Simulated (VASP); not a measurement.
# A VASP study of LaCoPO (PBE + D3(BJ) + U): structure first, properties next, part 2 of 2

Aim: relax LaCoPO with PBE + D3(BJ) + U, compute its properties on that cell and hold them against experiment. The start is a computed cell from the Materials Project.

VASP 6.6.1; PBE with D3(BJ), DFT+U (Co d 3 eV), spin-polarised from a ferromagnetic start; plane waves and PAW (La, Co, P, O).

Still holding for the runs below: The magnetic state follows from one typed start and may not be the lowest.

So far, moment of the cell, from the last line of the log (μB): step 2 (full relaxation (PBE + D3(BJ) + U)) 1.36; step 3 (second relaxation) 1.36; step 6 (density of states (PBE + D3(BJ) + U)) 1.39. The relaxed cell has a = 3.960, c = 8.087 Å (conventional setting).

## Step 7: Zone-centre phonons (PBE + D3(BJ) + U)

Zone-centre modes test whether the atoms sit at a minimum within this cell. IBRION = 6 takes the force constants from differences of forces between displaced cells, so the forces must be tight.

File INCAR:

```
SYSTEM = LaCoPO
PREC = Accurate
ENCUT = 520
EDIFF = 1E-08
NELM = 150
ISMEAR = 1
SIGMA = 0.2
LREAL = .FALSE.
ALGO = Normal
GGA = PE
IVDW = 12
NBANDS = 44
ISPIN = 2
MAGMOM = -0.003 -0.003 0.739 0.739 -0.001 -0.001 -0.003 -0.003
LDAU = .TRUE.
LDAUTYPE = 2
LDAUL = -1 2 -1 -1
LDAUU = 0 3 0 0
LDAUJ = 0 0 0 0
LDAUPRINT = 1
LASPH = .TRUE.
LMAXMIX = 6
AMIX = 0.2
BMIX = 1E-04
AMIX_MAG = 0.8
BMIX_MAG = 1E-04
LORBIT = 11
LWAVE = .FALSE.
LCHARG = .FALSE.
KPAR = 4
IBRION = 6
NFREE = 2
POTIM = 0.015
ISIF = 2
NSW = 1
```

File POSCAR:

```
LaCoPO
1.0
    3.9602040739      0.0000000000      0.0000000000
    0.0000000000      3.9602040739      0.0000000000
    0.0000000000      0.0000000000      8.0870311292
La Co P O
2 2 2 2
Direct
    0.0000000000      0.5000000000      0.8445631457
    0.5000000000      0.0000000000      0.1554368543
    0.5000000000      0.5000000000      0.5000000000
    0.0000000000      0.0000000000      0.5000000000
    0.5000000000      0.0000000000      0.6201900875
    0.0000000000      0.5000000000      0.3798099125
    0.0000000000      0.0000000000      0.0000000000
    0.5000000000      0.5000000000      0.0000000000
```

File KPOINTS:

```
Automatic mesh
0
Gamma
8 8 4
0 0 0
```

Potentials, in the order of the species: La, Co, P and O (PBE family, release 64).

Command:

```bash
mpirun -np 4 vasp_std
```

Wall time 57 min (4 MPI ranks of Intel Xeon Platinum 8559C (Emerald Rapids), shared host); peak memory 5.4 GiB.

The last energy, forces, stress and levels in OUTCAR belong to the last displaced cell, not to the cell of POSCAR.

This step gave:

```
bands                     : 44
irreducible k-points      : 45
pressure of the cell      : -0.03982 GPa
largest force of the cell : 0.09332 eV/Å
```

The modes at Γ (shares of kinetic energy by element, %):

```csv
mode,frequency (cm⁻¹),symmetry,La %,Co %,P %,O %
1,-0.8,acoustic,58,23,12,7
2,-0.8,acoustic,58,23,12,7
3,-0.4,acoustic,57,24,13,7
4,80.0,Eu,33,46,18,3
5,80.0,Eu,33,46,18,3
6,122.3,A2u,37,40,23,1
7,123.4,Eg,99,0,0,1
8,123.4,Eg,99,0,0,1
9,161.1,Eg,0,76,24,0
10,161.1,Eg,0,76,24,0
11,206.9,A1g,99,0,1,0
12,208.0,Bg,0,98,0,2
13,300.2,Bg,0,2,0,98
14,300.9,A2u,0,36,60,4
15,331.5,Eu,9,0,0,90
16,331.5,Eu,9,0,0,90
17,335.1,A1g,1,0,99,0
18,354.8,Eu,0,31,69,0
19,354.8,Eu,0,31,69,0
20,365.9,Eg,0,24,76,0
21,365.9,Eg,0,24,76,0
22,435.8,A2u,6,0,5,89
23,463.6,Eg,1,0,0,99
24,463.6,Eg,1,0,0,99
```

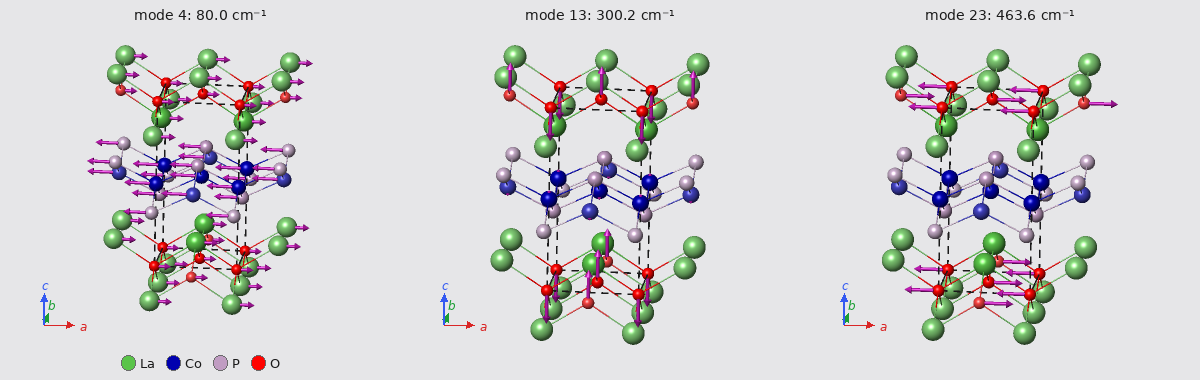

Displacement patterns of modes 4, 13 and 23 at Γ; arrows are exaggerated. Some periodic images of atoms are drawn too.

The three acoustic modes lie within 0.8 cm⁻¹ of zero, and all others are real. By the characters of their eigenvectors the optical modes sort into (cm⁻¹) Raman active: Eg 123, Eg 161, A1g 207, Bg 208, Bg 300, A1g 335, Eg 366, Eg 464; infrared active: Eu 80, A2u 122, A2u 301, Eu 332, Eu 355, A2u 436. B labels carry no number here, since it depends on the setting of the axes. With a centre of inversion no mode is active in both.

## Step 8: Band structure (PBE + D3(BJ) + U), changed input

Levels along the symmetry lines show where the bands peak and cross; KPOINTS_OPT computes them in the converged potential. Some settings are moved from the usual, to see what they do.

INCAR: that of step 7 with these lines changed.

```diff
@@ -3,6 +3,6 @@
 ENCUT = 520
-EDIFF = 1E-08
+EDIFF = 1E-06
 NELM = 150
-ISMEAR = 1
-SIGMA = 0.2
+ISMEAR = 0
+SIGMA = 0.05
 LREAL = .FALSE.
@@ -11,3 +11,3 @@
 IVDW = 12
-NBANDS = 44
+NBANDS = 56
 ISPIN = 2
@@ -30,6 +30 @@
 KPAR = 4
-IBRION = 6
-NFREE = 2
-POTIM = 0.015
-ISIF = 2
-NSW = 1
```

POSCAR is that of step 7.

File KPOINTS:

```
Automatic mesh
0
Gamma
2 2 1
0 0 0
```

File KPOINTS_OPT:

```
Line mode
12
Line-mode
Reciprocal
  0.00000000   0.00000000   0.00000000 GAMMA
  0.00000000   0.50000000   0.00000000 X

  0.00000000   0.50000000   0.00000000 X
  0.50000000   0.50000000   0.00000000 M

  0.50000000   0.50000000   0.00000000 M
  0.00000000   0.00000000   0.00000000 GAMMA

  0.00000000   0.00000000   0.00000000 GAMMA
  0.00000000   0.00000000   0.50000000 Z

  0.00000000   0.00000000   0.50000000 Z
  0.00000000   0.50000000   0.50000000 R

  0.00000000   0.50000000   0.50000000 R
  0.50000000   0.50000000   0.50000000 A

  0.50000000   0.50000000   0.50000000 A
  0.00000000   0.00000000   0.50000000 Z

  0.00000000   0.50000000   0.00000000 X
  0.00000000   0.50000000   0.50000000 R

  0.50000000   0.50000000   0.00000000 M
  0.50000000   0.50000000   0.50000000 A
```

Command:

```bash
mpirun -np 4 vasp_std
```

Run time: 4.4 min. Hardware: 4 MPI ranks; peak memory 1.3 GiB; 17 min of CPU time.

The run converged; its settings lie outside those of the reference runs, so its numbers are set aside.

Against the sound run on this cell (band structure (PBE + D3(BJ) + U)) the energy at zero smearing moves by -27.8 meV an atom and the pressure by -1.85 GPa.

Settings moved from the usual: k-mesh = 2×2×1.

The mesh holds 3 irreducible points against 12.

## Step 9: Bands along the symmetry lines (PBE + D3(BJ) + U), changed input

This run is made with a changed input; what comes of it follows.

INCAR: that of step 8 with these lines changed.

```diff
@@ -4,3 +4,3 @@
 EDIFF = 1E-06
-NELM = 150
+NELM = 63
 ISMEAR = 0
@@ -11,3 +11,3 @@
 IVDW = 12
-NBANDS = 56
+NBANDS = 30
 ISPIN = 2
```

POSCAR is that of step 8.

File KPOINTS:

```
Automatic mesh
0
Gamma
5 5 3
0 0 0
```

KPOINTS_OPT is that of step 8.

Command:

```bash
mpirun -np 4 vasp_std
```

It took 5 s on 4 MPI ranks.

The input was rejected at the start.

VASP's message: “The number of bands is not sufficient to hold all electrons. I am sorry, but this calculation does not make sense. If you want to”. No number of this run is used.

The fault in the input: too few bands (NBANDS = 30). Raise NBANDS over half the electron count, with some empty bands.

## Step 10: Outcome

- relaxed volume: 15.85 Å³/atom
- relaxed conventional cell a, b, c: 3.960, 3.960, 8.087 Å
- space group after relaxing, within 0.02 Å: P4/nmm (No. 129)
- moment of the cell (7×7×4 mesh): 1.39 μB
- largest site moment (7×7×4 mesh): 0.744 μB on Co3
- band gap: none, a metal
- DOS at the Fermi level: 1.69 states/eV/cell
- highest zone-centre mode: 464 cm⁻¹

**Reading.** With PBE + D3(BJ) + U, LaCoPO relaxes to 15.85 Å³/atom in space group P4/nmm, comes out as a metal and keeps moments of up to 0.744 μB (7×7×4 mesh). Band structure (PBE + D3(BJ) + U), spin up: Of the bands kept, 4 cross the Fermi level on this path. Band structure (PBE + D3(BJ) + U), spin down: Of the bands kept, 2 cross the Fermi level on this path. Zone-centre phonons (PBE + D3(BJ) + U): The highest mode in this list at Γ, 463.6 cm⁻¹, is mostly motion of O (99 % of the kinetic energy). Spin-orbit coupling is left out, and with elements this heavy it would split and shift bands near the Fermi level. The k-sampling is coarse for a metal, so the Fermi level, moments, pressures and the shape of the cell carry errors. Only the typed magnetic starts were tried, so the magnetic ground state may differ and with it the other results. Modes at Γ alone can't show that the crystal is stable at other wave vectors. No search among competing phases was made, and a listed structure need not be the one stable at ambient conditions. All values are for a static lattice at zero temperature.

Calculation against experiment:

| quantity | measured | PBE with D3(BJ), DFT+U |
| --- | --- | --- |
| lattice constant c (Å) | 8.365 | 8.087 (-3.3 %) |
| moment of Co (spin moment of the cell, by atom) (μB) | 0.3 | 0.69 (+131.2 %) |

Measured values from arxiv:1212.5087 (2012).

How well it matches: The lattice constant c is off by -3.3 %. The moment of Co is off by +131.2 %. Zero-point motion and thermal expansion (measured at up to 300 K) are not in the computed lattice constants.

[Lines on the potential files, build, host, timing and source positions are cut from VASP's logs without a mark.]

[Logs are printed without paths, hosts, clocks, repeated set-up lines and the standing remarks that a program may print on its own settings, such as how far it seeks lower states.]

[Hosts, paths, dates, database ids (printed as entryN), source tags and the programs' standing remarks are cut or masked in the printed files.]

[A measured line is paired with the nearest computed mode of its activity, which favours agreement.]

[In band tables of VASP the shares of atoms and orbitals are scaled to a sum of 1 inside the atoms' spheres.]
